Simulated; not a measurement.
# SnO2 (Pnnm): the gap up the ladder of methods

Wanted: a ladder of band gaps for SnO2 (Pnnm), from density functionals to G0W0.

Method: density functionals, hybrids and G0W0, plane waves, PAW.

## 1. Set-up

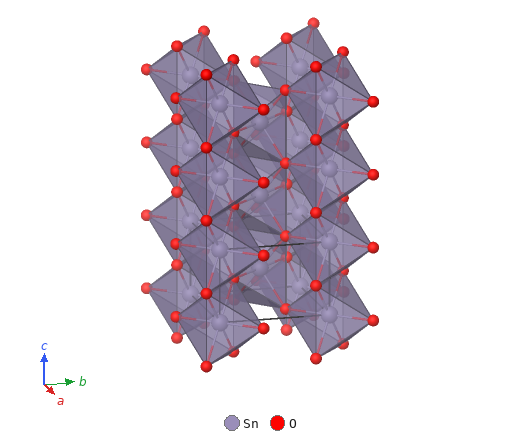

The starting structure, seen slightly off an axis (tin purple, oxygen red). 1×1×3 cells are drawn. Some periodic images of atoms are drawn too.

As a file:

```cif
data_structure
_symmetry_space_group_name_H-M 'Pnnm'
_symmetry_Int_Tables_number 58
_cell_length_a 4.7880
_cell_length_b 4.8666
_cell_length_c 3.2409
_cell_angle_alpha 90.000
_cell_angle_beta 90.000
_cell_angle_gamma 90.000
_cell_volume 75.52
loop_
_atom_site_label
_atom_site_type_symbol
_atom_site_symmetry_multiplicity
_atom_site_Wyckoff_symbol
_atom_site_fract_x
_atom_site_fract_y
_atom_site_fract_z
_atom_site_occupancy
Sn1 Sn 2 a 0.50000 0.50000 0.50000 1
O1 O 4 g 0.29185 0.32104 0.00000 1
```

The cell and positions are those that the Materials Project relaxed with its own functionals (PBE, PBE+U or r2SCAN), kept fixed. This is not the form that SnO2 usually takes at ambient conditions. At the settings of the band run the largest force is still 0.07 eV/Å. The default PAW set here is soft_2. Its files were made with PBE.

## 2. LDA on the 6×6×8 mesh

This step: DFT, LDA, plane waves, PAW.

The input, input.yaml:

```yaml
crystal:
  lattice:
    - [4.788004, 0.0, 0.0]
    - [0.0, 4.866582, 0.0]
    - [0.0, 0.0, 3.240898]
  atoms:
    - { symbol: Sn, position: [0.5, 0.5, 0.5] }
    - { symbol: Sn, position: [0.0, 0.0, 0.0] }
    - { symbol: O, position: [0.291855, 0.321042, 0.0] }
    - { symbol: O, position: [0.791855, 0.178958, 0.5] }
    - { symbol: O, position: [0.208145, 0.821042, 0.5] }
    - { symbol: O, position: [0.708145, 0.678958, 0.0] }
kpoints:
  mp_grid: { grid: [6, 6, 8] }
  band_path:
    path:
      - [0.0, 0.0, 0.0]
      - [0.5, 0.0, 0.0]
      - [0.5, 0.5, 0.0]
      - [0.0, 0.5, 0.0]
      - [0.0, 0.0, 0.5]
      - [0.5, 0.0, 0.5]
      - [0.5, 0.5, 0.5]
      - [0.0, 0.5, 0.5]
      - [0.05, 0.0, 0.0]
    npoints: 1
hamiltonian:
  xc: lda
scf:
  occupations: { method: fixed }
  n_extra_bands: 6
output:
  forces: true
  stress: true
  eigenvalues: true
```

The run is started by

```
$ dft run input.yaml --threads 3 --pin off --max-ram 64512MiB --backend cuda --events-out ev --progress --plain --runs-dir out --devices 1 --max-vram 24GiB  # rebuilt from the run's record
```

Numbers of over 12 decimals in the logs are rounded to 6 here.

What it wrote:

```text
scf.n_extra_bands = 6 over 26 filled bands (N_el = 52.0): the run solves 32 bands
GPUs: using 1 of 1 available (devices: 1).
Engine: dft, x86_64-unknown-linux-gnu
Pseudopotentials: kind: paw
Pseudopotential: Sn, paw, valence charge 14, recommended cutoff 420 eV (normal), Sn.paw
Pseudopotential: O, paw, valence charge 6, recommended cutoff 420 eV (normal), O.paw
Functional definition: SPW92
  exchange = slater_x
  correlation = pw_c
device memory: the entry about to start is reckoned to put 3.4 GiB on a device that reports 56.0 GiB free (of which the cap on the GPU budget leaves the run 24.0 GiB)
GPU FFT provider: cuFFT
GPU libraries: cuBLAS 13.8.2, cuFFT 12.4.0, cuSOLVER 12.3.4
Crystal: 6 atoms, lattice volume = 75.517 Å³
Basis set: ecut = 420 eV, 1479 PW (Γ)
Bands: 32, of which v1, the nominal top of the filled ones, is band 26 counted from 1 (25 counted from 0)
Symmetry: 8 space group operations
Space group: Pnnm (ITA 58), of the structure as read, at distance tolerance 4.2e-5 Å
k-points: 80 of 288
Non-local potential: Sn, projectors of the file, l = 0: 2, l = 1: 2, l = 2: 2, l = 3: 2
Non-local potential: O, projectors of the file, l = 0: 2, l = 1: 2, l = 2: 1
PAW form: soft (Blöchl's): semilocal exchange-correlation on the pseudo side does not see the compensation charge
PAW frozen core: Sn, regenerated for the run's functional, and the local potential with it (the file was generated under x = pbe(κ = 0.804, μ = 0.219515), c = pbe(β = 0.066725))
PAW frozen core: O, regenerated for the run's functional, and the local potential with it (the file was generated under x = pbe(κ = 0.804, μ = 0.219515), c = pbe(β = 0.066725))
PAW one-centre angular grid: Sn, 590 points (default); XC on 64 Gauss nodes
PAW one-centre angular grid: O, 110 points (default); XC on 64 Gauss nodes
Initial density: superposition of atomic densities (neutral atoms: chi_scale 0, normalization atom), corrected by the library's trained network
Initial wavefunctions: pseudopotential atomic-orbital guess
GPU buffer pool allocated for 31104 grid points (all kernels)
GPU transforms: local potential and band sums: pruned to the plane-wave sphere, on 36×36×24
Functional: x = slater, c = lda
SCF iter   1: F=—  HF=-13980.255967 eV  |F-HF|=—  |Δ(HF+E_count)|=         —  Δρ=1.93e-2  dr2=2.41e-1  ethr=1.77e-3  ⟨swp⟩=4.0  Hψ=9940  notcnv=0  defer=320
preconditioner: auto → Resta (q_TF=auto, 2.564 Å⁻¹)  ε∞=3.7  [insulator: Δε(μ)=0.560 eV  Ē_g=18.874 eV  n_scr=18 (ndim 8)  ℏωp=30.8 eV  f_vac=0.031  ε∞_Penn≈3.7]
SCF iter   2: F=—  HF=-13980.188474 eV  |F-HF|=—  |Δ(HF+E_count)|=   6.75e-2  Δρ=4.97e-3  dr2=7.01e-3  ethr=4.63e-4  ⟨swp⟩=2.1  Hψ=4070  notcnv=0  defer=320
SCF iter   3: F=—  HF=-13980.186193 eV  |F-HF|=—  |Δ(HF+E_count)|=   2.28e-3  Δρ=2.17e-3  dr2=1.92e-3  ethr=1.35e-5  ⟨swp⟩=2.0  Hψ=4574  notcnv=0  defer=320
SCF iter   4: F=—  HF=-13980.185621 eV  |F-HF|=—  |Δ(HF+E_count)|=   5.72e-4  Δρ=3.69e-4  dr2=8.83e-5  ethr=3.69e-6  ⟨swp⟩=3.0  Hψ=4151  notcnv=0  defer=320
SCF iter   5: F=—  HF=-13980.185707 eV  |F-HF|=—  |Δ(HF+E_count)|=   8.56e-5  Δρ=8.31e-5  dr2=4.42e-6  ethr=1.70e-7  ⟨swp⟩=2.4  Hψ=3334  notcnv=0  defer=160
SCF iter   6: F=—  HF=-13980.185708 eV  |F-HF|=—  |Δ(HF+E_count)|=   7.39e-7  Δρ=1.59e-5  dr2=1.42e-7  ethr=8.51e-9  ⟨swp⟩=2.6  Hψ=3603  notcnv=0  defer=160
SCF iter   7: F=-13980.185708 eV  HF=-13980.185708 eV  |F-HF|=1.34e-9  |Δ(HF+E_count)|=   2.25e-8  Δρ=2.18e-6  dr2=4.16e-9  ethr=1.92e-10  ⟨swp⟩=11.3  Hψ=13463  notcnv=0
SCF 1 converged in 7 iterations: F = -13980.185708 eV  dr2 = 4.16e-9
[...]
device memory: the entry about to start is reckoned to put 1.2 GiB on a device that reports 55.9 GiB free (of which the cap on the GPU budget leaves the run 24.0 GiB)
NSCF: frozen V_eff on 9 k-points
SCF converged after 7 iterations
Free energy (F): -13980.185708 eV
Harris-Foulkes:  -13980.185708 eV  (|F-HF|=1.34e-9)
Internal energy: -13980.185708 eV  (E = F + TS)
E sigma→0 (E₀):  -13980.185708 eV
Fermi energy:    8.250439 eV
--- Per-component energies (eV) ---
  E_band       = -171.703212
  E_kinetic    = 1073.297462
  E_local      = -2962.174321  (includes V_loc(G=0)·N_el)
  E_nonlocal   = 149.790978
  E_hartree    = 1510.303254
  E_xc         = -1039.930817
  E_vxc        = -561.722590  (∫ρ·V_xc dr)
  E_paw        = -8600.256751  (= ΣΔE_a)
  E_vpaw       = -891.511485  (= ΣTr[D̂ρ^β])
  E_aug_tail   = 0.010079  (compensation charges beyond the density's cutoff)
  E_ewald      = -4112.463075
  E_core_change = 1.237482  (= ΣΔE_core)
  E_smearing   = -0.000000  (= −TS)
  E_closure    = 0.000000  (closes the sum)
  Σ components = -13980.185708   (vs F -13980.185708, Δ=0.00e0)
--- Forces (eV/Å), atoms counted from 1 ---
  atom   1  Sn     0.00000000     0.00000000     0.00000000
  atom   2  Sn     0.00000000     0.00000000     0.00000000
  atom   3  O      0.16986639     0.00801149     0.00000000
  atom   4  O      0.16986639    -0.00801149     0.00000000
  atom   5  O     -0.16986639     0.00801149     0.00000000
  atom   6  O     -0.16986639    -0.00801149     0.00000000
  max |Σ_I F_I| component: 8.33e-17 eV/Å
--- Stress (GPa, compression-positive) ---
      -10.439964       0.000000       0.000000
        0.000000     -10.698503       0.000000
        0.000000       0.000000     -12.513069
  P = ⅓ Tr σ = -11.2172 GPa (-112.172 kbar)
--- Band table (eV; the first three rows and the last of 80) ---
  k-point 0: bands = [... 22 lower, 7.1022, 7.6260, 7.6325, 8.2504, 8.9332, 13.7701, 14.1156, 14.2681, ... 2 higher]
  k-point 1: bands = [... 22 lower, 6.5687, 7.6401, 7.6644, 8.1936, 9.9056, 14.0535, 14.7409, 14.8889, ... 2 higher]
  k-point 2: bands = [... 22 lower, 5.7851, 7.5231, 7.5945, 7.8690, 11.4600, 14.4483, 16.1238, 16.2336, ... 2 higher]
  k-point 79: bands = [... 22 lower, 7.4118, 7.4118, 7.5967, 7.5967, 12.4863, 12.4863, 16.6856, 16.6856, ... 2 higher]
```

It took 5.2 s on 1 × NVIDIA H100 80GB HBM3 (shared by 3 runs) with 3 threads of AMD EPYC 7R13 (Zen 3), shared host; peak memory 0.98 GiB; 5.5 s of CPU time.

This step gave:

| Quantity | Value |
| --- | --- |
| pressure | -11.22 GPa |
| gap | 0.6736 eV |
| valence top at | k = (0.050, 0.000, 0.000) |
| conduction bottom at | Γ |
| least direct gap | 0.6827 eV |

Over mesh and listed points the gap is 0.674 eV, from k = (0.050, 0.000, 0.000) to k = Γ. The least direct gap found is 0.683 eV, at k = Γ. On the 6×6×8 mesh alone the same run gives 0.683 eV, so that mesh misses an edge of LDA: 0.683 − 0.674 = +0.009 eV. The pressure in this cell is -11 GPa; the cell is kept.

## 3. PBE on the 6×6×8 mesh

Levels along a band path and on the mesh show where this functional puts the band edges.

This step: DFT, PBE, plane waves, PAW.

The input, input.yaml:

```yaml
crystal:
  lattice:
    - [4.788004, 0.0, 0.0]
    - [0.0, 4.866582, 0.0]
    - [0.0, 0.0, 3.240898]
  atoms:
    - { symbol: Sn, position: [0.5, 0.5, 0.5] }
    - { symbol: Sn, position: [0.0, 0.0, 0.0] }
    - { symbol: O, position: [0.291855, 0.321042, 0.0] }
    - { symbol: O, position: [0.791855, 0.178958, 0.5] }
    - { symbol: O, position: [0.208145, 0.821042, 0.5] }
    - { symbol: O, position: [0.708145, 0.678958, 0.0] }
kpoints:
  mp_grid: { grid: [6, 6, 8] }
  band_path:
    path:
      - [[0.0, 0.0, 0.0], [0.5, 0.0, 0.0], [0.5, 0.5, 0.0], [0.0, 0.5, 0.0], [0.0, 0.0, 0.0], [0.0, 0.0, 0.5], [0.5, 0.0, 0.5], [0.5, 0.5, 0.5], [0.0, 0.5, 0.5], [0.0, 0.0, 0.5]]
      - [[0.5, 0.0, 0.0], [0.5, 0.0, 0.5]]
      - [[0.0, 0.5, 0.0], [0.0, 0.5, 0.5]]
      - [[0.5, 0.5, 0.0], [0.5, 0.5, 0.5]]
    npoints: 10
hamiltonian:
  xc: pbe
scf:
  occupations: { method: fermi_dirac, width: 0.02 }
  n_extra_bands: 6
output:
  forces: true
  stress: true
  eigenvalues: true
  write_density: true
  write_potential: true
  elf: true
  volumetric_format: npy
```

What it wrote:

```text
[...]
GPUs: using 1 of 1 available (devices: 1).
[...]
GPU FFT provider: cuFFT
GPU libraries: cuBLAS 13.8.2, cuFFT 12.4.0, cuSOLVER 12.3.4
Crystal: 6 atoms, lattice volume = 75.517 Å³
Basis set: ecut = 420 eV, 1479 PW (Γ), exchange–correlation on 72×72×48 points (8 copies of the dense FFT grid, shifted against one another)
Bands: 32, of which v1, the nominal top of the filled ones, is band 26 counted from 1 (25 counted from 0)
Symmetry: 8 space group operations
[...]
k-points: 80 of 288
[...]
GPU buffer pool allocated for 31104 grid points (all kernels)
[...]
SCF iter   1: F=—  HF=-14317.954227 eV  |F-HF|=—  |Δ(HF+E_count)|=         —  Δρ=1.33e-3  dr2=6.06e-4  ethr=1.77e-3  ⟨swp⟩=6.7  Hψ=11518  notcnv=0
[...]
atom   1  Sn     0.00000000     0.00000000     0.00000000
  atom   2  Sn     0.00000000     0.00000000     0.00000000
  atom   3  O      0.06022411    -0.03873746     0.00000000
  atom   4  O      0.06022411     0.03873746     0.00000000
  atom   5  O     -0.06022411    -0.03873746     0.00000000
  atom   6  O     -0.06022411     0.03873746     0.00000000
  max |Σ_I F_I| component: 0.00e0 eV/Å
--- Stress (GPa, compression-positive) ---
       -0.341206       0.000000       0.000000
        0.000000      -0.534849       0.000000
        0.000000       0.000000      -0.766189
  P = ⅓ Tr σ = -0.5474 GPa (-5.474 kbar)
--- Band table (eV; the first three rows and the last of 80) ---
  k-point 0: bands = [... 22 lower, 7.5086, 8.0185, 8.0250, 8.6333, 9.4400, 14.3870, 14.7331, 14.8896, ... 2 higher]
  k-point 1: bands = [... 22 lower, 6.9894, 8.0312, 8.0558, 8.5690, 10.4097, 14.6642, 15.3536, 15.5054, ... 2 higher]
  k-point 2: bands = [... 22 lower, 6.2253, 7.9135, 7.9852, 8.2537, 11.9766, 15.0504, 16.7383, 16.8515, ... 2 higher]
  k-point 79: bands = [... 22 lower, 7.8079, 7.8079, 7.9776, 7.9776, 13.0738, 13.0738, 17.3416, 17.3416, ... 2 higher]
[key lines of the parts left out:]
SCF converged after 6 iterations
Free energy (F): -14317.955801 eV
Fermi energy:    9.041129 eV
```

Elapsed: 10 s, on 1 × NVIDIA H100 80GB HBM3 (shared by 3 runs) with 3 threads; peak memory 1 GiB; 4.6 s of CPU time.

This step gave:

- pressure: -0.5474 GPa
- filled bands: 26
- gap: 0.8013 eV
- valence top at: k = (0.050, 0.000, 0.000)
- conduction bottom at: Γ
- least direct gap: 0.8067 eV

Over mesh and path the gap is 0.801 eV, from k = (0.050, 0.000, 0.000) to k = Γ. The least direct gap found is 0.807 eV, at k = Γ. On the 6×6×8 mesh alone the same run gives 0.807 eV, so that mesh misses an edge of PBE: 0.807 − 0.801 = +0.006 eV. PBE against LDA: 0.801 − 0.674 = +0.127 eV, with the same mesh, files and cutoff, and both edges at the same k points.

## 4. PBE+SOC on the 6×6×8 mesh

This run has two-component orbitals with spin-orbit coupling.

This step: DFT, PBE with spin-orbit coupling, plane waves, PAW.

input.yaml, the sections that differ from step 3:

```yaml
kpoints:
  mp_grid: { grid: [6, 6, 8] }
  band_path:
    path:
      - [0.0, 0.0, 0.0]
      - [0.5, 0.0, 0.0]
      - [0.5, 0.5, 0.0]
      - [0.0, 0.5, 0.0]
      - [0.0, 0.0, 0.5]
      - [0.5, 0.0, 0.5]
      - [0.5, 0.5, 0.5]
      - [0.0, 0.5, 0.5]
      - [0.05, 0.0, 0.0]
    npoints: 1
scf:
  occupations: { method: fermi_dirac, width: 0.02 }
  n_extra_bands: 12
magnetization:
  noncollinear: true
  spin_orbit: true
output:
  forces: true
  stress: true
  eigenvalues: true
# crystal, hamiltonian: as in step 3
```

What it wrote:

```text
[...]
GPUs: using 1 of 1 available (devices: 1).
[...]
non-collinear run that drives no moment, with spin-orbit: no starting moment large enough to seed its density (crystal.atoms[].spin), no starting occupations that ask for one, no magnetisation constraint and no magnetic field, so the semilocal B_xc is pinned to zero
[...]
k-point 1: bands = [... 48 lower, 8.0561, 8.0561, 8.5660, 8.5660, 10.4107, 10.4107, 14.6669, 14.6669, ... 8 higher]
  k-point 2: bands = [... 48 lower, 7.9827, 7.9827, 8.2507, 8.2507, 11.9769, 11.9769, 15.0520, 15.0520, ... 8 higher]
  k-point 79: bands = [... 48 lower, 7.9749, 7.9749, 7.9749, 7.9749, 13.0712, 13.0712, 13.0712, 13.0712, ... 8 higher]
[key lines of the parts left out:]
SCF converged after 8 iterations
Magnetization: |M| = 0.0000 μB,  M = (+0.0000, +0.0000, +0.0000) μB
Free energy (F): -14322.216308 eV
Fermi energy:    9.040954 eV
P = ⅓ Tr σ = -0.5884 GPa (-5.884 kbar)
```

Run time: 9.3 s. Hardware: 1 × NVIDIA H100 80GB HBM3 (shared by 3 runs) with 3 threads; peak memory 0.99 GiB.

Numbers from this step:

* pressure: -0.5884 GPa
* gap: 0.8065 eV
* valence top at: k = (0.050, 0.000, 0.000)
* conduction bottom at: Γ
* least direct gap: 0.8117 eV

Over mesh and listed points the gap is 0.807 eV, from k = (0.050, 0.000, 0.000) to k = Γ. The least direct gap found is 0.812 eV, at k = Γ. On the 6×6×8 mesh alone the same run gives 0.812 eV, so that mesh misses an edge of PBE+SOC: 0.812 − 0.807 = +0.005 eV. PBE+SOC against PBE: 0.807 − 0.801 = +0.006 eV, with the same mesh, set of files (read in its fully relativistic form for the spin-orbit run) and cutoff, and both edges at the same k points. The spin-orbit run sees mesh and listed points alone, so its gap is an upper bound: the coupling can move an edge off these points, and the change over the zone, its sign included where it is small, is not known.

## 5. r2SCAN on the 6×6×8 mesh

r2SCAN is a meta-GGA: it depends on the kinetic-energy density as well as on the density and its gradient.

This step: DFT, r2SCAN, plane waves, PAW.

Edit input.yaml of step 4 so:

```diff
@@ -27,9 +27,6 @@
 hamiltonian:
-  xc: pbe
+  xc: r2scan
 scf:
-  occupations: { method: fermi_dirac, width: 0.02 }
-  n_extra_bands: 12
-magnetization:
-  noncollinear: true
-  spin_orbit: true
+  occupations: { method: fixed }
+  n_extra_bands: 6
 output:
```

What it wrote:

```text
[...]
GPUs: using 1 of 1 available (devices: 1).
[...]
GPU FFT provider: cuFFT
GPU libraries: cuBLAS 13.8.2, cuFFT 12.4.0, cuSOLVER 12.3.4
Crystal: 6 atoms, lattice volume = 75.517 Å³
Basis set: ecut = 500 eV, 1931 PW (Γ), exchange–correlation on 144×144×96 points (64 copies of the dense FFT grid, shifted against one another)
[...]
k-point 0: bands = [... 22 lower, 7.1072, 7.5804, 7.5891, 8.2173, 9.6162, 14.6662, 15.0488, 15.2078, ... 2 higher]
  k-point 1: bands = [... 22 lower, 6.5857, 7.5949, 7.6220, 8.1277, 10.5661, 14.9667, 15.6846, 15.8394, ... 2 higher]
  k-point 2: bands = [... 22 lower, 5.7991, 7.4701, 7.5466, 7.8024, 12.1808, 15.4010, 17.1229, 17.2395, ... 2 higher]
  k-point 79: bands = [... 22 lower, 7.3633, 7.3633, 7.5122, 7.5122, 13.3871, 13.3871, 17.6815, 17.6815, ... 2 higher]
[key lines of the parts left out:]
SCF converged after 7 iterations
Free energy (F): -14352.329593 eV
Fermi energy:    8.217308 eV
P = ⅓ Tr σ = -8.1932 GPa (-81.932 kbar)
```

The job ended after 5.3 s (1 × NVIDIA H100 80GB HBM3 (shared by 3 runs) with 3 threads; peak memory 1 GiB).

Numbers from this step:

* pressure: -8.193 GPa
* gap: 1.399 eV
* valence top at: Γ
* conduction bottom at: Γ
* least direct gap: 1.399 eV

Over mesh and listed points the gap is 1.399 eV, direct, at k = Γ. The pressure in this cell is -8 GPa; the cell is kept. r2SCAN against PBE: 1.399 − 0.801 = +0.598 eV. The runs also differ in plane-wave cutoff (420 eV and 500 eV), and the valence top lies at another k point, so how much of this comes from the functional alone is not known.

## 6. HSE06 on the 4×4×4 mesh

HSE06 mixes in a quarter of exact exchange at short range.

This step: DFT, HSE06, plane waves, PAW.

Edit input.yaml of step 5 so:

```diff
@@ -13,3 +13,3 @@
 kpoints:
-  mp_grid: { grid: [6, 6, 8] }
+  mp_grid: { grid: [4, 4, 4] }
   band_path:
@@ -27,3 +27,3 @@
 hamiltonian:
-  xc: r2scan
+  xc: hse06
 scf:
@@ -35 +35,5 @@
   eigenvalues: true
+  write_density: true
+  write_potential: true
+  elf: true
+  volumetric_format: npy
```

What it wrote:

```text
[...]
--- Band table (eV; the first three rows and the last of 27) ---
  k-point 0: bands = [... 22 lower, 6.4020, 6.7547, 6.7718, 7.3380, 9.7648, 15.0713, 15.2455, 15.4178, ... 2 higher]
  k-point 1: bands = [... 22 lower, 5.0349, 6.6176, 6.7106, 6.8944, 12.4377, 15.8869, 17.4111, 17.5425, ... 2 higher]
  k-point 2: bands = [... 22 lower, 5.7776, 5.7776, 6.1891, 6.1891, 15.0448, 15.0448, 18.7980, 18.7980, ... 2 higher]
  k-point 26: bands = [... 22 lower, 6.4863, 6.4863, 6.5841, 6.5841, 13.6634, 13.6634, 17.9517, 17.9517, ... 2 higher]
[key lines of the parts left out:]
Free energy (F): -14325.403753 eV
Fermi energy:    7.338012 eV
P = ⅓ Tr σ = -9.6187 GPa (-96.187 kbar)
```

The job ended after 36 s (1 × NVIDIA H100 80GB HBM3 (shared by 3 runs) with 3 threads; peak memory 2.2 GiB; 52 s of CPU time).

This step gave:

```yaml
gap: 2.427 eV
valence_top_at: Γ
conduction_bottom_at: Γ
least_direct_gap: 2.427 eV
exact_exchange_fraction: 0.25
```

Over mesh and listed points the gap is 2.427 eV, direct, at k = Γ. HSE06 against PBE: 2.427 − 0.801 = +1.626 eV. The runs also differ in mesh (6×6×8 and 4×4×4), and the valence top lies at another k point, so how much of this comes from the functional alone is not known. The program's warnings for this run: stress exchange threshold loose; stress scf threshold loose.

(Continued in part 2 of 2.)

[Paths, hosts, dates, memory and timing lines, banners, echoed tables and standing remarks are left out of the program output.]

[Logs are printed without paths, hosts, clocks, repeated set-up lines and the standing remarks that a program may print on its own settings, such as how far it seeks lower states.]

[Runs of the session that timed out or met a known fault of the program may be left out.]

[Cells called generated may have been cut or substituted from an entry of the Crystallography Open Database or the Materials Project.]

[Hosts, paths, dates, database ids (printed as entryN), source tags and the programs' standing remarks are cut or masked in the printed files.]

[Where an RPA ε∞ is given, it is that of the G0W0 mesh and is not shown converged in it. Names of k-points follow the symmetry that the program found, which can be lower than the space group named. Band edges on a path are those of the sampled points; other points can move an edge, and change direct to indirect where valleys lie close.]

[Hybrid gaps are those of their k-mesh and are not shown converged in it.]
